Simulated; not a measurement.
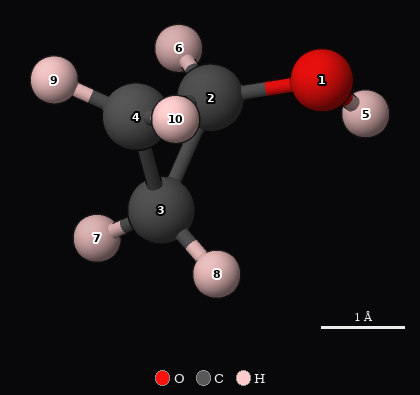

**Figure 1.** The starting structure (ball-and-stick view, seen at a tilt; atoms are numbered from 1 in the order of the input). Bond lengths as drawn: C–C 1.48 to 1.51 Å, C–H 1.08 to 1.09 Å, C–O 1.39 Å and H–O 0.96 Å.

# Molecular dynamics of C3H6O

- system: C3H6O, SMILES OC1CC1
- method: RKS PBE-d3bjatm/def2-SVP

The geometry comes from this level: PBE0-D4/def2-TZVP. Figures and captions count atoms from 1; the log counts them from 0 in places.

### Input file
```yaml
crystal:
  periodic: [false, false, false]
  atoms:
    - {symbol: O, position_ang: [-0.620773, 1.018753, -1.229033]}
    - {symbol: C, position_ang: [-0.542924, 0.352906, -0.008148]}
    - {symbol: C, position_ang: [0.192628, -0.947185, 0.072764]}
    - {symbol: C, position_ang: [0.796003, 0.315380, 0.630103]}
    - {symbol: H, position_ang: [-1.254950, 0.555639, -1.782825]}
    - {symbol: H, position_ang: [-1.406125, 0.484649, 0.641121]}
    - {symbol: H, position_ang: [-0.162965, -1.704779, 0.760284]}
    - {symbol: H, position_ang: [0.616236, -1.324431, -0.849919]}
    - {symbol: H, position_ang: [0.863018, 0.434349, 1.703886]}
    - {symbol: H, position_ang: [1.602950, 0.763520, 0.064566]}
basis:
  gaussian: {orbitals: def2-SVP}
hamiltonian: {xc: {name: PBE}, dispersion: d3bjatm}
md: {timestep: 0.5 fs, n_steps: 20, ensemble: nvt_langevin, temperature: 1500, initial_velocities: maxwell_boltzmann, friction: 0.01, seed: 413}
```

Run as:
```bash
dft run in.yaml --threads 2 --pin off --events-out ev --progress --plain --max-ram 4352MiB
```

### Output
```
Functional definition: PBE
  name "PBE"
  cite "Perdew, Burke & Ernzerhof, Phys. Rev. Lett. 77, 3865 (1996) doi:10.1103/PhysRevLett.77.3865"
  parent pbe
  parameter kappa = 0.804
  parameter beta = 0.06672455060314922
  exchange = pbe_x(kappa = kappa, mu = beta*pi^2/3)
  correlation = pbe_c(beta = beta)
965 factors; their error is unknown
mean field evaluation 1: about -5235.0087 eV, gradient 6.3e1 eV
mean field evaluation 2: about -5222.4069 eV, gradient 9.7e1 eV
mean field evaluation 4: about -5244.2724 eV, gradient 5.5e0 eV
mean field evaluation 8: about -5244.3307 eV, gradient 8.0e-2 eV
mean field evaluation 16: about -5244.2740 eV, gradient 1.5e-4 eV
mean field -5244.27399993 eV, -192.7235148007 hartree, gradient 1.8e-5 eV, S^2 0.000000; 0 other end points of the search recorded, 0 dependent functions left out
the calculation of the forces begins
reference -5244.27402847 eV, -192.7235158497 hartree; 16, 16 occupied and 70, 70 virtual orbitals, 965 factors
md step     0: t =     0.00 fs  T =  1350.0 K  F+E_penalty+E_count = -5244.43051381 eV  E_kin = 1.745010 eV  (27 SCF iters)
these checks for a lower state are left out or cut short: starts, cluster_reference, orbital_swaps, neighbouring_geometries, increment
965 factors; their error is unknown
mean field -5244.19683489 eV, -192.7206790380 hartree, gradient 9.8e-6 eV, S^2 0.000000; 0 other end points of the search recorded, 0 dependent functions left out
[... from here on the field's lines of each further geometry are left out, up to the last ...]
md step     1: t =     0.50 fs  T =  1323.9 K  F+E_penalty+E_count = -5244.35356010 eV  E_kin = 1.711337 eV  (30 SCF iters)
md step     2: t =     1.00 fs  T =  1183.0 K  F+E_penalty+E_count = -5244.11437071 eV  E_kin = 1.529149 eV  (30 SCF iters)
md step     3: t =     1.50 fs  T =   884.6 K  F+E_penalty+E_count = -5243.81060501 eV  E_kin = 1.143474 eV  (29 SCF iters)
md step     4: t =     2.00 fs  T =   690.0 K  F+E_penalty+E_count = -5243.53906889 eV  E_kin = 0.891832 eV  (30 SCF iters)
md step     5: t =     2.50 fs  T =   611.8 K  F+E_penalty+E_count = -5243.35827330 eV  E_kin = 0.790822 eV  (30 SCF iters)
md step     6: t =     3.00 fs  T =   519.6 K  F+E_penalty+E_count = -5243.29671669 eV  E_kin = 0.671657 eV  (30 SCF iters)
md step     7: t =     3.50 fs  T =   527.6 K  F+E_penalty+E_count = -5243.32445642 eV  E_kin = 0.681976 eV  (30 SCF iters)
md step     8: t =     4.00 fs  T =   586.5 K  F+E_penalty+E_count = -5243.38080980 eV  E_kin = 0.758173 eV  (30 SCF iters)
md step     9: t =     4.50 fs  T =   637.8 K  F+E_penalty+E_count = -5243.42862191 eV  E_kin = 0.824406 eV  (29 SCF iters)
md step    10: t =     5.00 fs  T =   675.4 K  F+E_penalty+E_count = -5243.45937216 eV  E_kin = 0.872963 eV  (30 SCF iters)
md step    11: t =     5.50 fs  T =   666.6 K  F+E_penalty+E_count = -5243.47210281 eV  E_kin = 0.861649 eV  (30 SCF iters)
md step    12: t =     6.00 fs  T =   667.1 K  F+E_penalty+E_count = -5243.45958877 eV  E_kin = 0.862242 eV  (30 SCF iters)
md step    13: t =     6.50 fs  T =   679.4 K  F+E_penalty+E_count = -5243.40202865 eV  E_kin = 0.878223 eV  (30 SCF iters)
md step    14: t =     7.00 fs  T =   579.1 K  F+E_penalty+E_count = -5243.29592450 eV  E_kin = 0.748604 eV  (30 SCF iters)
md step    15: t =     7.50 fs  T =   504.6 K  F+E_penalty+E_count = -5243.19060921 eV  E_kin = 0.652239 eV  (30 SCF iters)
md step    16: t =     8.00 fs  T =   544.7 K  F+E_penalty+E_count = -5243.17054981 eV  E_kin = 0.704047 eV  (30 SCF iters)
md step    17: t =     8.50 fs  T =   580.6 K  F+E_penalty+E_count = -5243.26564853 eV  E_kin = 0.750488 eV  (30 SCF iters)
md step    18: t =     9.00 fs  T =   656.2 K  F+E_penalty+E_count = -5243.45361625 eV  E_kin = 0.848204 eV  (48 SCF iters)
md step    19: t =     9.50 fs  T =   844.8 K  F+E_penalty+E_count = -5243.68808202 eV  E_kin = 1.092021 eV  (30 SCF iters)
the calculation of the forces begins
reference -5243.73841700 eV, -192.7038324914 hartree; 16, 16 occupied and 70, 70 virtual orbitals, 965 factors
965 factors; their error is unknown
mean field evaluation 192: about -5234.6463 eV, gradient 6.2e1 eV
mean field -5243.73838905 eV, -192.7038314639 hartree, gradient 1.0e-5 eV, S^2 0.000000; 1 other end points of the search recorded, 0 dependent functions left out
the calculation of the forces begins
reference -5243.73841700 eV, -192.7038324914 hartree; 16, 16 occupied and 70, 70 virtual orbitals, 965 factors
md step    20: t =    10.00 fs  T =   934.7 K  F+E_penalty+E_count = -5243.89491525 eV  E_kin = 1.208135 eV  (48 SCF iters)
```

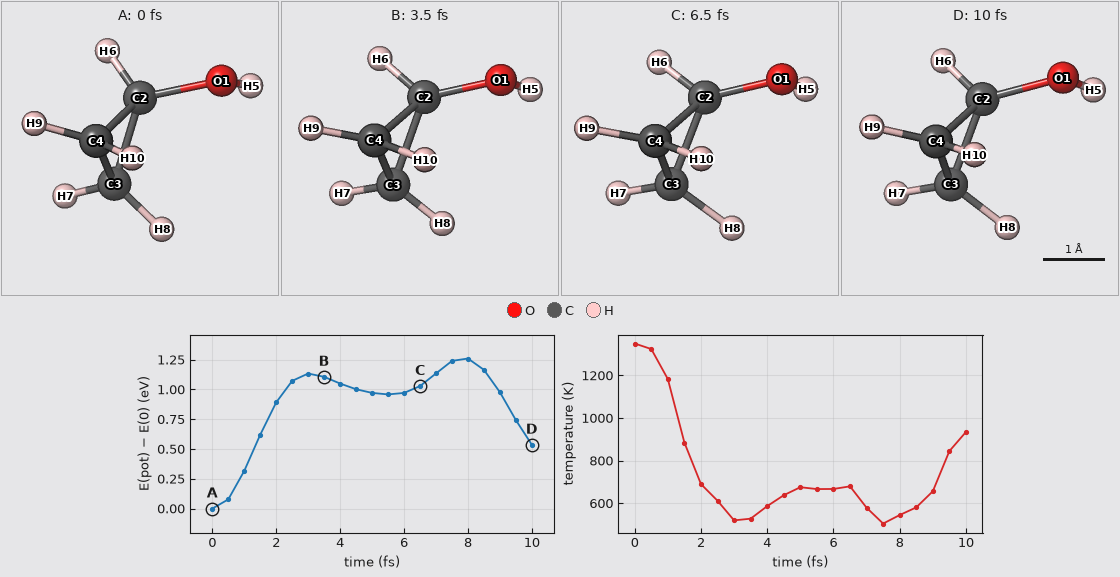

**Figure 2.** Frames of the molecular dynamics (ball-and-stick, seen at a tilt) above the curves, on which the letters mark them. The trajectory kept here has 21 frames over 10 fs. The temperature starts at 1350 K, ranges from 505 to 1350 K and averages 667 K over the second half. The potential energy ends 0.536 eV above its first value. After an unweighted best fit of the last frame on the first, the root-mean-square displacement is 0.12 Å.

```
Total energy: -5243.89494321 eV, -192.7095847233 hartree
Atom 0 at    -0.610627     1.086791    -1.236103 Å, force    -0.379904    -1.304988     0.280937 eV/Å
Atom 1 at    -0.575596     0.320267    -0.055049 Å, force     0.222270     0.233327     1.804503 eV/Å
Atom 2 at     0.179506    -0.970785     0.133982 Å, force     0.627191    -0.698937    -3.055769 eV/Å
Atom 3 at     0.767195     0.303742     0.675684 Å, force    -2.969946    -1.681491     1.169766 eV/Å
Atom 4 at    -1.148706     0.545920    -1.859498 Å, force     0.168860     0.390833     0.057313 eV/Å
Atom 5 at    -1.435128     0.261214     0.632427 Å, force    -0.627443     0.945003    -0.265793 eV/Å
Atom 6 at    -0.169364    -1.669602     0.907139 Å, force    -0.268929    -0.271174    -0.346323 eV/Å
Atom 7 at     0.456904    -1.390502    -0.931168 Å, force     0.225340     0.314356     2.070243 eV/Å
Atom 8 at     0.795380     0.341888     1.772654 Å, force     0.156507     0.393924    -0.022286 eV/Å
Atom 9 at     1.473474     0.756894     0.105289 Å, force     2.846056     1.679148    -1.692591 eV/Å
Dipole moment:    -0.172168    -0.262973    -0.026948 e Å
```

### Trajectory as extended XYZ (Å, eV, eV/Å), 10 of the 21 frames kept, from step=0 to step=20
```
10
Properties=species:S:1:pos:R:3:forces:R:3 step=0 time_fs=0.0 energy=-5244.43051 temperature=1350.0
O    -0.6208    1.0188   -1.2290    0.5031   0.5662   0.1020
C    -0.5429    0.3529   -0.0081   -0.0735   0.1840  -0.5656
C     0.1926   -0.9472    0.0728    0.0450   0.0011   0.1236
C     0.7960    0.3154    0.6301   -0.0072  -0.1106   0.0484
H    -1.2550    0.5556   -1.7828   -0.4776  -0.3684  -0.3313
H    -1.4061    0.4846    0.6411   -0.5463   0.0542   0.4695
H    -0.1630   -1.7048    0.7603   -0.1934  -0.4744   0.4007
H     0.6162   -1.3244   -0.8499    0.2277  -0.2229  -0.5511
H     0.8630    0.4343    1.7039    0.0581   0.0835   0.6395
H     1.6030    0.7635    0.0646    0.4642   0.2874  -0.3357
10
Properties=species:S:1:pos:R:3:forces:R:3 step=2 time_fs=1.0 energy=-5244.11437 temperature=1183.0
O    -0.6159    1.0233   -1.2238   -1.5467  -0.6700  -1.9759
C    -0.5481    0.3604   -0.0290    0.5969  -0.6742   0.9574
C     0.1977   -0.9530    0.0753   -1.3949   1.4739   2.8808
C     0.7916    0.3147    0.6429    1.2265   0.5223  -2.6428
H    -1.2902    0.5003   -1.7970    1.3496   1.1506   1.0597
H    -1.3824    0.4397    0.6623   -0.8107   0.2881   0.3040
H    -0.1721   -1.6949    0.7794   -0.1733  -0.3810   0.2268
H     0.5659   -1.2989   -0.7996    1.5825  -1.4461  -3.3295
H     0.8639    0.4044    1.6998    0.1963   0.3213   1.3133
H     1.6214    0.7831   -0.0186   -1.0260  -0.5848   1.2062
10
Properties=species:S:1:pos:R:3:forces:R:3 step=4 time_fs=2.0 energy=-5243.53907 temperature=690.0
O    -0.6115    1.0290   -1.2181   -2.6672  -1.2746  -3.2417
C    -0.5534    0.3673   -0.0476    0.7067  -1.3984   2.7787
C     0.2013   -0.9567    0.0800   -2.1069   2.2716   4.4160
C     0.7865    0.3147    0.6537    1.7079   0.7841  -4.2107
H    -1.3166    0.4559   -1.8083    2.2559   2.0345   1.6614
H    -1.3704    0.3956    0.6927   -0.6399   0.5031  -0.2319
H    -0.1804   -1.6888    0.7963   -0.1335  -0.2723   0.0308
H     0.5270   -1.2844   -0.7845    2.2409  -2.1318  -4.8960
H     0.8662    0.3763    1.7053    0.2805   0.4729   1.5599
H     1.6294    0.7987   -0.0847   -1.6445  -0.9892   2.1335
10
Properties=species:S:1:pos:R:3:forces:R:3 step=7 time_fs=3.5 energy=-5243.32446 temperature=527.6
O    -0.6088    1.0382   -1.2134   -3.0806  -1.3376  -4.0237
C    -0.5602    0.3757   -0.0698    0.6901  -2.2537   5.1067
C     0.2042   -0.9574    0.0921   -1.3602   1.1948   1.8115
C     0.7814    0.3110    0.6663    1.8259   0.9770  -4.0582
H    -1.3139    0.4281   -1.8042    2.4272   2.4126   1.6288
H    -1.3633    0.3316    0.7263   -0.3625   0.8627  -0.9792
H    -0.1967   -1.6833    0.8254   -0.0006  -0.0325  -0.3749
H     0.4997   -1.2939   -0.8373    1.3430  -1.2946  -2.2896
H     0.8700    0.3372    1.7445    0.2470   0.5731   0.5173
H     1.6187    0.8003   -0.1301   -1.7294  -1.1018   2.6612
10
Properties=species:S:1:pos:R:3:forces:R:3 step=9 time_fs=4.5 energy=-5243.42862 temperature=637.8
O    -0.6092    1.0428   -1.2136   -2.7221  -1.0459  -3.7971
C    -0.5651    0.3758   -0.0785    0.7661  -2.5035   5.9352
C     0.2025   -0.9565    0.1037   -0.5288   0.0556  -1.1131
C     0.7789    0.3085    0.6716    1.6618   0.9573  -3.2120
H    -1.2839    0.4387   -1.7835    1.9573   2.1349   1.1319
H    -1.3626    0.2954    0.7322   -0.3533   1.0685  -1.1900
H    -0.1922   -1.6819    0.8482   -0.0059   0.0218  -0.5473
H     0.4947   -1.3167   -0.9059    0.5220  -0.3398   0.5440
H     0.8611    0.3171    1.7768    0.2171   0.6222  -0.3810
H     1.5992    0.7869   -0.1246   -1.5143  -0.9712   2.6294
10
Properties=species:S:1:pos:R:3:forces:R:3 step=11 time_fs=5.5 energy=-5243.47210 temperature=666.6
O    -0.6108    1.0479   -1.2165   -1.6154  -0.2973  -2.6074
C    -0.5704    0.3713   -0.0823    0.8618  -2.4172   6.1310
C     0.2005   -0.9562    0.1155   -0.0978  -0.6936  -2.9813
C     0.7764    0.3066    0.6723    1.2605   0.7722  -1.9259
H    -1.2377    0.4683   -1.7515    0.7662   1.1786  -0.0044
H    -1.3668    0.2668    0.7285   -0.3920   1.2070  -1.2426
H    -0.1855   -1.6828    0.8661   -0.0340   0.0336  -0.6366
H     0.4887   -1.3417   -0.9697    0.1154   0.2421   2.2611
H     0.8489    0.3027    1.8088    0.1995   0.6601  -1.2705
H     1.5708    0.7671   -0.0985   -1.0642  -0.6856   2.2768
10
Properties=species:S:1:pos:R:3:forces:R:3 step=13 time_fs=6.5 energy=-5243.40203 temperature=679.4
O    -0.6130    1.0537   -1.2226    0.5790   1.2885  -0.1721
C    -0.5741    0.3636   -0.0812    0.9974  -2.0073   5.6279
C     0.1976   -0.9568    0.1247    0.1610  -0.9501  -3.9182
C     0.7765    0.3057    0.6726    0.2160   0.2225  -0.4724
H    -1.1867    0.5091   -1.7215   -1.4329  -0.8076  -2.0212
H    -1.3740    0.2482    0.7112   -0.5249   1.2611  -1.0727
H    -0.1796   -1.6780    0.8793   -0.1075  -0.0702  -0.6054
H     0.4808   -1.3603   -1.0120   -0.0166   0.5017   3.0365
H     0.8338    0.2982    1.8296    0.2147   0.6581  -1.7630
H     1.5323    0.7434   -0.0490   -0.0862  -0.0967   1.3606
10
Properties=species:S:1:pos:R:3:forces:R:3 step=16 time_fs=8.0 energy=-5243.17055 temperature=544.7
O    -0.6129    1.0646   -1.2311    3.0372   2.8403   3.0584
C    -0.5766    0.3462   -0.0739    0.8896  -1.1174   4.1476
C     0.1912   -0.9604    0.1363    0.4942  -1.0145  -4.4490
C     0.7753    0.3052    0.6731   -2.4459  -1.2673   1.9322
H    -1.1385    0.5625   -1.7339   -3.6844  -3.0316  -4.1568
H    -1.3904    0.2382    0.6806   -0.7129   1.2160  -0.7116
H    -0.1693   -1.6743    0.8925   -0.2479  -0.2516  -0.4172
H     0.4676   -1.3826   -1.0220   -0.0185   0.6455   3.3038
H     0.8147    0.3114    1.8253    0.2220   0.5756  -1.6398
H     1.4702    0.7213    0.0366    2.4665   1.4050  -1.0678
10
Properties=species:S:1:pos:R:3:forces:R:3 step=18 time_fs=9.0 energy=-5243.45362 temperature=656.2
O    -0.6119    1.0754   -1.2347    1.5653   0.9956   2.1645
C    -0.5767    0.3334   -0.0656    0.5938  -0.4526   2.9611
C     0.1848   -0.9653    0.1374    0.6559  -0.9319  -4.0918
C     0.7720    0.3054    0.6736   -3.6488  -2.0405   2.5363
H    -1.1371    0.5648   -1.7879   -1.9935  -1.5903  -2.4704
H    -1.4105    0.2424    0.6573   -0.7170   1.1181  -0.4818
H    -0.1662   -1.6724    0.9024   -0.2785  -0.2735  -0.3750
H     0.4596   -1.3904   -0.9897    0.0509   0.5844   2.9741
H     0.8042    0.3258    1.8039    0.1948   0.4857  -1.0598
H     1.4550    0.7298    0.0821    3.5770   2.1050  -2.1572
10
Properties=species:S:1:pos:R:3:forces:R:3 step=20 time_fs=10.0 energy=-5243.89491 temperature=934.7
O    -0.6106    1.0868   -1.2361   -0.3799  -1.3050   0.2809
C    -0.5756    0.3203   -0.0550    0.2223   0.2333   1.8045
C     0.1795   -0.9708    0.1340    0.6272  -0.6989  -3.0558
C     0.7672    0.3037    0.6757   -2.9699  -1.6815   1.1698
H    -1.1487    0.5459   -1.8595    0.1689   0.3908   0.0573
H    -1.4351    0.2612    0.6324   -0.6274   0.9450  -0.2658
H    -0.1694   -1.6696    0.9071   -0.2689  -0.2712  -0.3463
H     0.4569   -1.3905   -0.9312    0.2253   0.3144   2.0702
H     0.7954    0.3419    1.7727    0.1565   0.3939  -0.0223
H     1.4735    0.7569    0.1053    2.8461   1.6791  -1.6926
```

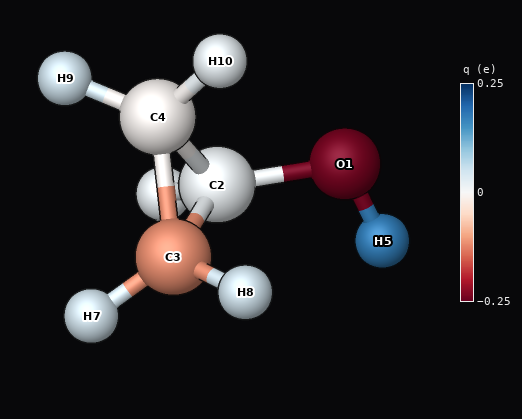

**Figure 3.** Mulliken charges, as the colour of each atom (ball-and-stick view, seen at a tilt; atoms are numbered from 1 in the order of the input). By element: O −0.24, C −0.11 to +0.01 and H +0.02 to +0.17 e.

### Key numbers

```tsv
quantity	value
outcome	finished
mean temperature over the second half	667 K
trajectory	20 steps, 10 fs
ensemble	nvt_langevin
temperature in the input	1500 K
time step	0.5 fs
potential energy (last step)	−5243.8949 eV
mean-field energy (last step)	−5243.7384 eV
dispersion energy (last step)	−0.1565 eV
SCF solution under orbital rotations (last step)	stable
largest force (length of the vector) (last step)	3.713 eV/Å
dipole moment (last step)	1.52 D
hardware	2 threads of Arm Neoverse V1, 23 GiB of memory available, shared host
wall time	29 s (CPU time 55 s)
peak memory	0.41 GiB
```

### Remarks

So short a trajectory is not equilibrated. The logged temperature at the start can lie below the typed one, since it is counted over all degrees of freedom. The temperature stays far from the 1500 K of the thermostat over the second half: the run isn't equilibrated.
